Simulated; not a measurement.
# The energy per atom of LaIn3 (Pm-3m)

Aim: the relaxed structure and energy per atom of LaIn3 (Pm-3m), a reference for formation energies.

Main program and level: unnamed code; plane-wave PAW DFT, r2SCAN; relaxation of a reference phase for chemical potentials; PAW set soft_1.

### 1. Starting point

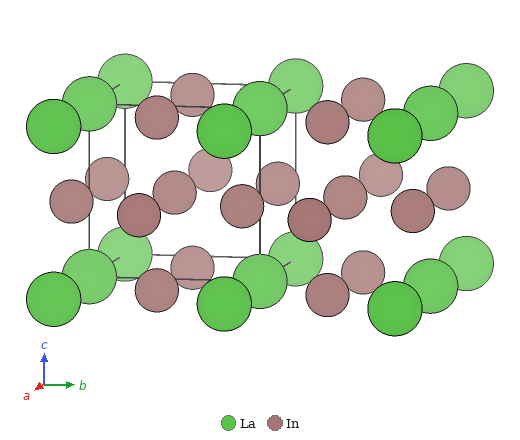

The cell as given, slightly off an axis (lanthanum green, indium brown). 2×2×1 cells are drawn. Some periodic images of atoms are drawn too.

### 2. Reference phase

Cell and atoms are relaxed together, until forces and stress fall under their thresholds.

The input, r2scan/input.yaml:

```yaml
crystal:
  lattice:
    - [4.7740504, 0.0, 0.0]
    - [0.0, 4.7740504, 0.0]
    - [0.0, 0.0, 4.7740504]
  atoms:
    - { symbol: La, position: [0.0, 0.0, 0.0] }
    - { symbol: In, position: [0.5, 0.0, 0.5] }
    - { symbol: In, position: [0.0, 0.5, 0.5] }
    - { symbol: In, position: [0.5, 0.5, 0.0] }
basis:
  ecutwfc: 500
  xc_grid: 2
hamiltonian:
  xc: r2scan
  pseudopotentials: { kind: paw, paw: { folder: soft_1 } }
kpoints:
  mp_grid: { grid: [8, 8, 8] }
scf:
  occupations: { method: fermi_dirac, width: 0.05 }
  max_iter: 150
output:
  forces: true
  stress: true
relax:
  f_tol: 0.01
  max_steps: 60
  cell: {}
checkpoint:
  write: "../r2scan.run"
  compress: false
  write_wavefunctions: false
  write_every: 100000
```

The run is started by

```console
$ dft run input.yaml --threads 4 --pin off --max-ram 6594MiB --backend cpu --events-out ev --progress --plain --runs-dir out
```

Numbers of over 12 decimals in the logs are rounded to 6 here.

Output:

```text
[... repeated set-up lines and file paths are left out, and long positions are rounded to six places ...]
Engine: dft, aarch64-unknown-linux-gnu
Pseudopotentials: kind: paw
Pseudopotential: La, paw, valence charge 11, recommended cutoff 500 eV (meta_gga), soft_1/La.paw
Pseudopotential: In, paw, valence charge 13, recommended cutoff 500 eV (meta_gga), soft_1/In.paw
Functional definition: r2SCAN
  parameter k0 = 0.174
  parameter k1 = 0.065
  parameter a1 = 4.9479
  exchange = r2scan_x(k0 = k0, k1 = k1, a1 = a1)
  correlation = r2scan_c
Crystal: 4 atoms, lattice volume = 108.808 Å³
Basis set: ecut = 500 eV, 2777 PW (Γ), exchange–correlation on 72×72×72 points (8 copies of the dense FFT grid, shifted against one another)
Bands: 30, of which v1, the nominal top of the filled ones, is band 25 counted from 1 (24 counted from 0)
Symmetry: 48 space group operations
Space group: Pm-3m (ITA 221), of the structure as read, at distance tolerance 4.8e-5 Å
k-points: 35 of 512
Non-local potential: La, projectors of the file, l = 0: 3, l = 1: 2, l = 2: 2, l = 3: 3
Non-local potential: In, projectors of the file, l = 0: 2, l = 1: 2, l = 2: 2, l = 3: 1
PAW form: soft (Blöchl's): semilocal exchange-correlation on the pseudo side does not see the compensation charge
PAW frozen core: La, regenerated for the run's functional (the file was generated under x = pbe(κ = 0.804, μ = 0.219515), c = pbe(β = 0.066725))
PAW frozen core: In, regenerated for the run's functional (the file was generated under x = pbe(κ = 0.804, μ = 0.219515), c = pbe(β = 0.066725))
PAW one-centre angular grid: La, 974 points (default); XC on 160 Gauss nodes
PAW one-centre angular grid: In, 590 points (default); XC on 160 Gauss nodes
Initial density: superposition of atomic densities (chi_scale 0.1, normalization cell, long waves kept (reshape's long-wave potential 0.00 eV rms))
Initial wavefunctions: pseudopotential atomic-orbital guess
Functional: x = r2scan, c = r2scan; τ floored in thin density (d = 2e-4 eV/Å³)
SCF iter   1: F=—  HF=-23103.894355 eV  |F-HF|=—  |Δ(HF+E_count)|=         —  Δρ=3.47e-2  dr2=4.38e0  dr2_τ=3.72e-2  ethr=3.10e-3  ⟨swp⟩=5.7  Hψ=4247  notcnv=0
preconditioner: auto → Kerker (q_TF=auto, 2.397 Å⁻¹)  [metal: Δε(μ)=0.036 eV  Ē_g=12.469 eV  σ=0.050 eV  W_gap=0.17  n_scr=26 (ndim 8)  ℏωp=24.7 eV  f_vac=0.000  D(μ)=2.71/eV (n_scr^D=18)]
SCF iter   2: F=—  HF=-23103.085107 eV  |F-HF|=—  |Δ(HF+E_count)|=   8.09e-1  Δρ=2.04e-2  dr2=1.26e0  dr2_τ=7.66e-3  ethr=3.10e-3  ⟨swp⟩=4.1  Hψ=2447  notcnv=0
SCF iter   3: F=—  HF=-23102.911000 eV  |F-HF|=—  |Δ(HF+E_count)|=   1.74e-1  Δρ=6.36e-3  dr2=1.63e-1  dr2_τ=2.05e-3  ethr=2.53e-3  ⟨swp⟩=3.4  Hψ=1583  notcnv=0
SCF iter   4: F=—  HF=-23102.889419 eV  |F-HF|=—  |Δ(HF+E_count)|=   2.16e-2  Δρ=2.01e-3  dr2=8.63e-3  dr2_τ=6.05e-5  ethr=3.25e-4  ⟨swp⟩=4.0  Hψ=2074  notcnv=0
SCF iter   5: F=—  HF=-23102.892077 eV  |F-HF|=—  |Δ(HF+E_count)|=   2.66e-3  Δρ=6.20e-4  dr2=5.41e-4  dr2_τ=1.35e-5  ethr=1.73e-5  ⟨swp⟩=3.2  Hψ=2097  notcnv=0
SCF iter   6: F=—  HF=-23102.892296 eV  |F-HF|=—  |Δ(HF+E_count)|=   2.19e-4  Δρ=2.28e-4  dr2=1.08e-4  dr2_τ=2.80e-6  ethr=1.08e-6  ⟨swp⟩=2.0  Hψ=2071  notcnv=0
SCF iter   7: F=—  HF=-23102.892327 eV  |F-HF|=—  |Δ(HF+E_count)|=   3.08e-5  Δρ=6.38e-5  dr2=5.16e-6  dr2_τ=1.43e-7  ethr=2.16e-7  ⟨swp⟩=2.0  Hψ=1899  notcnv=0
SCF iter   8: F=—  HF=-23102.892338 eV  |F-HF|=—  |Δ(HF+E_count)|=   1.14e-5  Δρ=1.59e-5  dr2=3.01e-7  dr2_τ=2.78e-9  ethr=1.03e-8  ⟨swp⟩=2.0  Hψ=1941  notcnv=0
SCF iter   9: F=-23102.892339 eV  HF=-23102.892338 eV  |F-HF|=8.33e-9  |Δ(HF+E_count)|=   3.34e-7  Δρ=3.67e-6  dr2=2.21e-8  dr2_τ=3.53e-10  ethr=2.00e-10  ⟨swp⟩=5.0  Hψ=3972  notcnv=0
SCF 1 converged in 9 iterations: F = -23102.892339 eV  dr2 = 2.21e-8
  greatest PAW one-centre occupation: 0.980 electrons in one spin orbital (limit 2), on the In atom at site 3 (counted from 0), in its partial waves of l = 2
relax step   1: F+E_penalty+E_count = -23102.89233850 eV  Δ(F+E_penalty+E_count) = +0.000e0 eV  max|allowed force component| = 1.324e-28 eV/Å  Δτ_max = 0.0000 Å  P = -0.222 GPa  Ω = 108.808 Å³  (9 SCF iters, dr2 threshold 1.00e-7 eV, accepted)
[... the SCF cycles and remarks between the steps are left out from here to the last step ...]
relax step   2: F+E_penalty+E_count = -23102.89263677 eV  Δ(F+E_penalty+E_count) = -2.983e-4 eV  max|allowed force component| = 1.584e-29 eV/Å  Δτ_max = 0.0000 Å  P = +0.091 GPa  Ω = 108.189 Å³  energy of the carried Pulay correction = +4.263e-5 eV  (6 SCF iters, dr2 threshold 1.23e-7 eV, accepted)
relax step   3: F+E_penalty+E_count = -23102.89267503 eV  Δ(F+E_penalty+E_count) = -3.826e-5 eV  max|allowed force component| = 5.111e-30 eV/Å  Δτ_max = 0.0000 Å  P = -0.001 GPa  Ω = 108.369 Å³  energy of the carried Pulay correction = +3.023e-5 eV  (5 SCF iters, dr2 threshold 2.08e-8 eV, accepted)
Initial wavefunctions: pseudopotential atomic-orbital guess (no wavefunctions were taken with the density)
iter 1 solved again at ethr=2.81e-9 eV; its pass at ethr=3.10e-3 eV (dr2=1.41e-6 eV) is discarded
SCF iter   1: F=—  HF=-23102.892650 eV  |F-HF|=—  |Δ(HF+E_count)|=         —  Δρ=2.93e-6  dr2=1.12e-8  dr2_τ=2.77e-9  ethr=2.81e-9  ⟨swp⟩=4.5  Hψ=8485  notcnv=0
SCF iter   2: F=—  HF=-23102.892650 eV  |F-HF|=—  |Δ(HF+E_count)|=   1.82e-7  Δρ=1.87e-6  dr2=7.13e-9  dr2_τ=1.52e-10  ethr=2.24e-11  ⟨swp⟩=2.3  Hψ=1761  notcnv=0
SCF iter   3: F=—  HF=-23102.892650 eV  |F-HF|=—  |Δ(HF+E_count)|=   2.71e-9  Δρ=5.73e-7  dr2=1.21e-9  dr2_τ=1.25e-11  ethr=1.43e-11  ⟨swp⟩=2.0  Hψ=1322  notcnv=0
SCF iter   4: F=-23102.892650 eV  HF=-23102.892650 eV  |F-HF|=1.46e-11  |Δ(HF+E_count)|=  1.53e-10  Δρ=1.86e-7  dr2=3.08e-11  dr2_τ=3.47e-12  ethr=1.00e-12  ⟨swp⟩=3.6  Hψ=4545  notcnv=0
SCF 4 converged in 4 iterations: F = -23102.892650 eV  dr2 = 3.08e-11
relax step   4: F+E_penalty+E_count = -23102.89265039 eV  Δ(F+E_penalty+E_count) = +2.463e-5 eV  max|allowed force component| = 6.525e-30 eV/Å  Δτ_max = 0.0000 Å  P = -0.001 GPa  Ω = 108.369 Å³  stress off target by 8.33e-4 GPa  SCF on the basis re-selected at this cell (its energy is not comparable with the rows above)  (4 SCF iters)
basis re-selected at this cell: Δ(F+E_penalty+E_count) = +2.463e-5 eV, ΔP = -0.000 GPa vs the last step (what re-selecting the basis moved, of the pressure what is left beyond the Pulay correction that the steps carried, after the strain that the cell walked [...]
SCF converged after 4 iterations
Free energy (F): -23102.892650 eV
Harris-Foulkes:  -23102.892650 eV  (|F-HF|=1.46e-11)
Internal energy: -23102.880170 eV  (E = F + TS)
E sigma→0 (E₀):  -23102.886410 eV
Entropy (-TS):   -0.012481 eV (-3.120 meV/atom)
Fermi energy:    11.204469 eV
--- Per-component energies (eV) ---
  E_band       = -98.091976
  E_kinetic    = 838.474168
  E_local      = -3342.400528  (includes V_loc(G=0)·N_el)
  E_nonlocal   = 1065.272756
  E_hartree    = 1341.572466
  E_xc         = -532.021404
  E_vxc        = -445.257896  (∫ρ·V_xc dr)
  E_paw        = -18139.133280  (= ΣΔE_a)
  E_vpaw       = -925.771987  (= ΣTr[D̂ρ^β])
  E_aug_tail   = -0.000254  (compensation charges beyond the density's cutoff)
  E_vtau       = 28.446933  (kinetic-family band-sum trace: ∫τ·v_τ [+ j·A + Jᵃ·Aᵃ] dr)
  E_ewald      = -4337.608965
  E_core_change = 2.964872  (= ΣΔE_core)
  E_smearing   = -0.012481  (= −TS)
  E_closure    = 0.000000  (closes the sum)
  Σ components = -23102.892650   (vs F -23102.892650, Δ=0.00e0)
--- Forces (eV/Å), atoms counted from 1 ---
  atom   1  La     0.00000000    -0.00000000    -0.00000000
  atom   2  In    -0.00000000     0.00000000     0.00000000
  atom   3  In     0.00000000     0.00000000     0.00000000
  atom   4  In    -0.00000000    -0.00000000     0.00000000
  max |Σ_I F_I| component: 7.56e-30 eV/Å
--- Stress (GPa, compression-positive) ---
       -0.000833      -0.000000      -0.000000
       -0.000000      -0.000833       0.000000
       -0.000000       0.000000      -0.000833
  P = ⅓ Tr σ = -0.0008 GPa (-0.008 kbar)
--- Relaxed structure (3 steps of the walk, 3 accepted, 1 SCFs on fresh bases) ---
  F+E_penalty+E_count = -23102.89265039 eV   max|allowed force component| = 6.525e-30 eV/Å   (the final SCF, on the basis selected at the relaxed cell)
  cell:  # Å, volume = 108.3690 Å³
    - [4.767620, 0, 0]
    - [0, 4.767620, 0.0]
    - [0, 0.0, 4.767620]
  atoms:
    - { symbol: La, position: [0, 0, 0] }
    - { symbol: In, position: [0.5, 0, 0.5] }
    - { symbol: In, position: [0, 0.5, 0.5] }
    - { symbol: In, position: [0.5, 0.5, 0] }
```

The job ended after 14 s (4 threads of Arm Neoverse V1, shared host; peak memory 0.54 GiB).

Relaxation path:

| step | energy less that of the first step (eV) | largest force component (eV/Å) | pressure (GPa) | volume (Å³) |
| --- | --- | --- | --- | --- |
| 1 | 0.0000 | 0.0000 | -0.22 | 108.81 |
| 2 | -0.0003 | 0.0000 | 0.09 | 108.19 |
| 3 | -0.0003 | 0.0000 | 0.00 | 108.37 |
| 4* | -0.0003 | 0.0000 | 0.00 | 108.37 |

Relaxation steps marked * repeat the geometry before them on a plane-wave basis chosen anew for their cell, so energy and pressure can jump there.

Forces are held to the 48 operations that the run works with; a distortion that breaks them can't arise in this run.

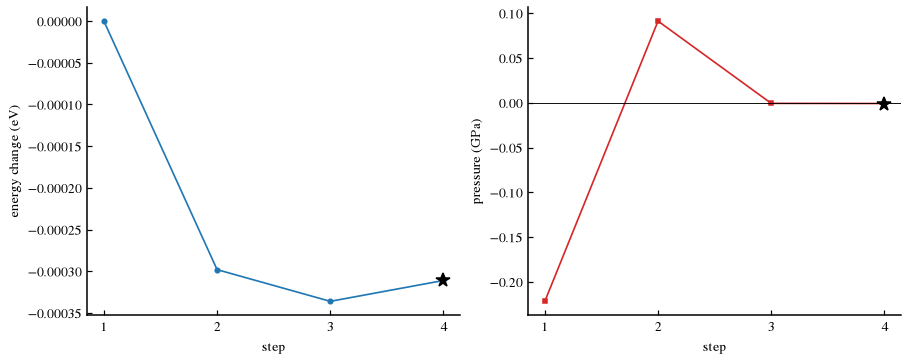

Energy and pressure along the relaxation. Stars mark steps on a basis chosen anew.

| conventional cell, symmetrised | before | after | change |
| --- | --- | --- | --- |
| a (Å) | 4.774 | 4.768 | -0.1 % |
| b (Å) | 4.774 | 4.768 | -0.1 % |
| c (Å) | 4.774 | 4.768 | -0.1 % |
| volume (Å³/atom) | 27.20 | 27.09 | -0.4 % |

Final coordinates:

```xyz
4
Lattice="4.7676 0.0000 0.0000 0.0000 4.7676 0.0000 0.0000 0.0000 4.7676" Properties=species:S:1:pos:R:3 pbc="T T T"
La    0.0000    0.0000    0.0000
In    2.3838    0.0000    2.3838
In    0.0000    2.3838    2.3838
In    2.3838    2.3838    0.0000
```

This step gave:

| Quantity | Value |
| --- | --- |
| energy per atom on the program's zero | -5775.7216 eV |

### 3. What came out

```yaml
formation_energy_from_la_dhcp_and_in_body_centred_tetragonal: -0.592 eV/atom
volume_per_atom_start_and_end: 27.20 and 27.09 Å³
cell_vectors_at_the_end_lengths: 4.768, 4.768, 4.768 Å
```

What this shows: The cell shrank by 0.4 % in volume. The energy per atom is on the program's own zero and has a meaning only in differences between runs alike.

[Logs are printed without paths, hosts, clocks, repeated set-up lines and the standing remarks that a program may print on its own settings, such as how far it seeks lower states.]

[Elemental Th, Pa, Ac and Ra were run at their measured lattice, without relaxation.]

[Hosts, paths, dates, database ids (printed as entryN), source tags and the programs' standing remarks are cut or masked in the printed files.]
